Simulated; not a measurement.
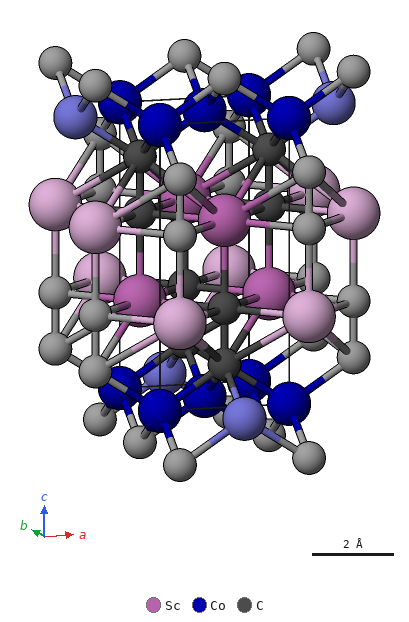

*The structure (ball-and-stick view of the cell of the calculation, seen slightly off an axis; neighbours outside the cell are drawn fainter). An atom can appear more than once, as a periodic image.*

# ScCoC2: single-point calculation

The run: single-point calculation of ScCoC2 (P4/nmm, 8 atoms in the cell). Method and program: DFT PBEsol, scalar-relativistic, plane waves, PAW, no spin polarisation.

The structure derives from a Materials Project entry. Figures and captions count atoms from 1; the log counts them from 0 in places.

Input file:
```yaml
crystal:
  lattice:
    - [3.342811155, 0.0, 0.0]
    - [0.0, 3.342811155, 0.0]
    - [0.0, 0.0, 7.18148119]
  atoms:
    - { symbol: Sc, position: [0.5, 0.0, 0.65433093] }
    - { symbol: Sc, position: [0.0, 0.5, 0.34566907] }
    - { symbol: Co, position: [0.5, 0.5, 0.0] }
    - { symbol: Co, position: [0.0, 0.0, 0.0] }
    - { symbol: C, position: [0.0, 0.5, 0.85013185] }
    - { symbol: C, position: [0.5, 0.0, 0.34670389] }
    - { symbol: C, position: [0.5, 0.0, 0.14986815] }
    - { symbol: C, position: [0.0, 0.5, 0.65329611] }
basis:
  ecutwfc: 500
  fft_grid_basis: typed
kpoints:
  mp_grid: { grid: [10, 10, 6] }
hamiltonian:
  xc: pbesol
  pseudopotentials: { kind: paw }
scf:
  occupations: { method: gaussian, width: 0.05 }
  n_extra_bands: 8
output:
  forces: true
  stress: false
  eigenvalues: true
  bader: false
  write_density: false
  volumetric_format: npy
  band_densities:
    - { e_range: [-0.25, 0.25] }
    - { e_range: [-1.2, 0.0] }
    - { e_range: [0.0, 1.2] }
    - { e_range: [-7.0, -4.66] }
    - { e_range: [-4.66, -2.33] }
    - { e_range: [-10.34, -7.95] }
    - { e_range: [-15.43, -14.2] }
  dos:
    e_range: [-30, 8]
    de: 0.02
    method: { smearing: { sigma: 0.03, scheme: gaussian } }
    projected: { site_lists: { C: [C], Co: [Co], Sc: [Sc] } }
checkpoint:
  read: start.run
  write: ck
  compress: false
  write_wavefunctions: false
  write_every: 100000
```

Machine: 2 threads of Arm Neoverse N1, 98 GiB of memory available, shared host.

Run as:
```bash
dft run input.yaml --threads 2 --pin off --max-ram 4096MiB --backend cpu --events-out ev --progress --plain --runs-dir out
```

What the program printed:
```
scf.n_extra_bands = 8 over 36 filled bands (N_el = 72.0): the run solves 44 bands
Engine: dft, aarch64-unknown-linux-gnu
Pseudopotentials: kind: paw
Pseudopotential: Sc, paw, valence charge 11, recommended cutoff 420 eV (normal), Sc.paw
Pseudopotential: Co, paw, valence charge 17, recommended cutoff 420 eV (normal), Co.paw
Pseudopotential: C, paw, valence charge 4, recommended cutoff 420 eV (normal), C.paw
Functional definition: PBEsol
  exchange = pbesol_x
  correlation = pbesol_c
Crystal: 8 atoms, lattice volume = 80.249 Å³
Basis set: ecut = 500 eV, 2027 PW (Γ), exchange–correlation on 50×50×108 points (8 copies of the dense FFT grid, shifted against one another)
Bands: 44, of which v1, the nominal top of the filled ones, is band 36 counted from 1 (35 counted from 0)
Symmetry: 16 space group operations
Space group: P4/nmm (ITA 129), of the structure as read, at distance tolerance 4.3e-5 Å
k-points: 84 of 600
Non-local potential: Sc, projectors of the file, l = 0: 3, l = 1: 2, l = 2: 3, l = 3: 1
Non-local potential: Co, projectors of the file, l = 0: 3, l = 1: 2, l = 2: 3, l = 3: 1
Non-local potential: C, projectors of the file, l = 0: 2, l = 1: 2, l = 2: 1
PAW form: soft (Blöchl's): semilocal exchange-correlation on the pseudo side does not see the compensation charge
PAW frozen core: Sc, regenerated for the run's functional, and the local potential with it (the file was generated under x = pbe(κ = 0.804, μ = 0.2195149727645171), c = pbe(β = 0.06672455060314922))
PAW frozen core: Co, regenerated for the run's functional, and the local potential with it (the file was generated under x = pbe(κ = 0.804, μ = 0.2195149727645171), c = pbe(β = 0.06672455060314922))
PAW frozen core: C, regenerated for the run's functional, and the local potential with it (the file was generated under x = pbe(κ = 0.804, μ = 0.2195149727645171), c = pbe(β = 0.06672455060314922))
PAW one-centre angular grid: Sc, 590 points (default); XC on 64 Gauss nodes
PAW one-centre angular grid: Co, 590 points (default); XC on 64 Gauss nodes
PAW one-centre angular grid: C, 110 points (default); XC on 64 Gauss nodes
Initial density: read from a saved state, or passed on in memory by an earlier SCF of this step, an earlier step, the calling program or the single point that the run made first
Stability of the state it starts from, as read at its close in the unpolarized treatment: not read negative (Ritz values of 1 − χ₀K, real part plus size of imaginary part, from 0.87 to 2.0, by its mixing steps under the symmetry group of the SCF that read it)
Initial wavefunctions: pseudopotential atomic-orbital guess
Functional: x = pbesol(κ = 0.804, μ = 0.12345679012345678), c = pbesol(β = 0.046)
iter 1 solved again at ethr=6.49e-7 eV; its pass at ethr=3.10e-3 eV (dr2=4.67e-4 eV) is discarded
SCF iter   1: F=—  HF=-15398.773090 eV  |F-HF|=—  |Δ(HF+E_count)|=         —  Δρ=9.85e-6  dr2=1.99e-8  ethr=6.49e-7  ⟨swp⟩=3.1  Hψ=22027  notcnv=0
eigensolver tolerance schedule: the retry pair's looser diagonalisation over-reported the residual by 23424.21 of it (diagonalisation noise at an unbounded share of the residual, at the tolerance the schedule requests for it); recorded, not acted on — ethr = c·dr2/N_el stays at c = 1.0e-1
preconditioner: auto → Resta (q_TF=auto, 2.679 Å⁻¹)  ε∞=6.8  [insulator: Δε(μ)=0.061 eV  Ē_g=12.443 eV  σ=0.050 eV  W_gap=0.61  n_scr=30 (ndim 8)  ℏωp=29.9 eV  f_vac=0.000  D(μ)=0.97/eV (n_scr^D=2)  ε∞_Penn≈6.8]
SCF iter   2: F=—  HF=-15398.773093 eV  |F-HF|=—  |Δ(HF+E_count)|=   2.59e-6  Δρ=7.91e-6  dr2=2.64e-8  ethr=2.77e-11  ⟨swp⟩=7.5  Hψ=17553  notcnv=0
SCF iter   3: F=-15398.773093 eV  HF=-15398.773093 eV  |F-HF|=2.42e-9  |Δ(HF+E_count)|=   1.75e-9  Δρ=2.58e-6  dr2=4.22e-9  ethr=2.77e-11  ⟨swp⟩=2.7  Hψ=10904  notcnv=0
SCF 1 converged in 3 iterations: F = -15398.773093 eV  dr2 = 4.22e-9
  greatest PAW one-centre occupation: 1.001 electrons in one spin orbital (limit 2), on the Co atom at site 3 (counted from 0), in its partial waves of l = 1
NSCF: frozen V_eff on 2 k-points
SCF converged after 3 iterations
Free energy (F): -15398.773093 eV
Harris-Foulkes:  -15398.773093 eV  (|F-HF|=2.42e-9)
Internal energy: -15398.771874 eV  (E = F + TS)
E sigma→0 (E₀):  -15398.772483 eV
Entropy (-TS):   -0.001219 eV (-0.152 meV/atom)
Fermi energy:    14.496605 eV
--- Per-component energies (eV) ---
  E_band       = -746.565395
  E_kinetic    = 1797.542240
  E_local      = -10531.150044  (includes V_loc(G=0)·N_el)
  E_nonlocal   = 1184.756793
  E_hartree    = 4474.354348
  E_xc         = -719.516178
  E_vxc        = -912.285624  (∫ρ·V_xc dr)
  E_paw        = -5210.169416  (= ΣΔE_a)
  E_vpaw       = -1234.130288  (= ΣTr[D̂ρ^β])
  E_aug_tail   = 0.000083  (compensation charges beyond the density's cutoff)
  E_ewald      = -6395.308992
  E_core_change = 0.719291  (= ΣΔE_core)
  E_smearing   = -0.001219  (= −TS)
  E_closure    = 0.000000  (closes the sum)
  Σ components = -15398.773093   (vs F -15398.773093, Δ=0.00e0)
--- Forces (eV/Å), atoms counted from 1 ---
  atom   1  Sc     0.00000000     0.00000000    -0.05076718
  atom   2  Sc     0.00000000     0.00000000     0.05076718
  atom   3  Co     0.00000000     0.00000000    -0.00000000
  atom   4  Co     0.00000000     0.00000000     0.00000000
  atom   5  C      0.00000000     0.00000000     0.21182497
  atom   6  C      0.00000000     0.00000000     0.11655917
  atom   7  C      0.00000000     0.00000000    -0.21182497
  atom   8  C      0.00000000     0.00000000    -0.11655917
  max |Σ_I F_I| component: 4.16e-17 eV/Å
--- Band table (eV; the first three rows and the last of 84) ---
  k-point 0: bands = ["-80.2739", "-80.1992", "-43.9027", "-43.9027", "-43.6273", "-43.6273", "-43.5750", "-43.5060", "-34.1285", "-34.0782", "-13.0280", "-12.8357", "-12.8357", "-12.8114", "-12.7377", "-12.7377", "-0.9043", "-0.1805", "4.1853", "6.0695", "8.4660", "9.2518", "9.2518", "9.5130", "10.4515", "10.4515", "10.7394", "12.5246", "12.9664", "13.9477", "13.9477", "14.0344", "14.2500", "14.2500", "14.3376", "14.8353", "14.8493", "14.8493", "15.2302", "15.3496", "17.3385", "17.3466", "17.9526", "18.7473"]
  k-point 1: bands = ["-80.2739", "-80.1992", "-43.9027", "-43.9027", "-43.6273", "-43.6273", "-43.5750", "-43.5060", "-34.1284", "-34.0782", "-13.0270", "-12.8357", "-12.8357", "-12.8124", "-12.7377", "-12.7377", "-0.8718", "-0.2198", "4.2187", "5.9659", "8.5392", "9.2596", "9.2596", "9.6186", "10.4428", "10.4428", "10.7394", "12.5491", "13.0064", "13.8224", "13.9209", "13.9209", "14.0495", "14.0495", "14.3365", "14.6018", "15.2189", "15.2189", "15.2302", "15.5613", "17.3423", "17.4245", "17.9574", "18.2975"]
  k-point 2: bands = ["-80.2739", "-80.1992", "-43.9027", "-43.9027", "-43.6273", "-43.6273", "-43.5750", "-43.5060", "-34.1283", "-34.0783", "-13.0252", "-12.8358", "-12.8358", "-12.8145", "-12.7376", "-12.7376", "-0.7915", "-0.3134", "4.2943", "5.7660", "8.6621", "9.2756", "9.2756", "9.8579", "10.4248", "10.4248", "10.7395", "12.6462", "13.1025", "13.3511", "13.7744", "13.7744", "13.9451", "13.9451", "14.2705", "14.3501", "15.2302", "15.8174", "15.8945", "15.8945", "17.3339", "17.5206", "17.5206", "17.5946"]
  k-point 83: bands = ["-80.2359", "-80.2359", "-43.9439", "-43.9439", "-43.5992", "-43.5992", "-43.5395", "-43.5395", "-34.0678", "-34.0678", "-13.0447", "-13.0447", "-12.8930", "-12.8930", "-12.8700", "-12.8700", "0.2510", "0.2510", "6.4702", "6.4702", "7.6270", "7.6270", "9.2933", "9.2933", "10.5382", "10.5382", "11.5182", "11.5182", "11.6313", "11.6313", "12.4264", "12.4264", "13.4399", "13.4399", "13.9214", "13.9214", "14.3490", "14.3490", "16.5869", "16.5869", "17.9998", "17.9998", "18.9140", "18.9140"]
--- Band densities, each state counted as filled ---
  window                                       electrons  max residual (eV)  cut levels
  e_range: [-0.25, 0.25]                        0.820000             1.1e-4           0
  e_range: [-1.2, 0]                            6.593333             2.3e-6           0
  e_range: [0, 1.2]                             3.320000             2.7e-4           0
  e_range: [-7, -4.66]                          8.896667             2.0e-6           0
  e_range: [-4.66, -2.33]                       8.843333             2.3e-6           0
  e_range: [-10.34, -7.95]                      4.000000             1.9e-6           0
  e_range: [-15.43, -14.2]                      4.000000             5.1e-7           0
```

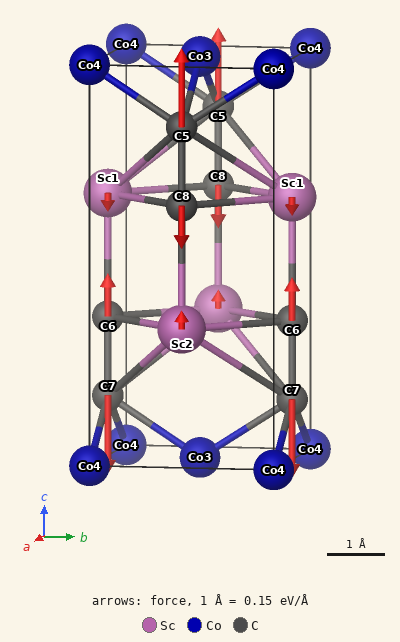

*Forces on the atoms as red arrows (ball-and-stick view of the cell of the calculation, seen slightly off an axis; atoms are numbered from 1 in the order of the input).*

The largest act on C5, C7 (0.21 eV/Å); C6, C8 (0.12 eV/Å). The geometry is not a stationary point of this energy.

Key numbers:

| quantity | value |
| --- | --- |
| outcome | converged |
| space group (tolerance 0.01 Å) | P4/nmm (129) |
| electrons treated | 72 |
| free energy | −15398.7731 eV |
| Fermi energy | 14.497 eV |
| gap on the k-point mesh | none (metallic) |
| largest force (length of the vector) | 0.212 eV/Å |
| wall time | 25 s (CPU time 48 s) |
| peak memory | 0.56 GiB |

Notes:

The run has no spin polarisation, so a magnetic state may lie lower.
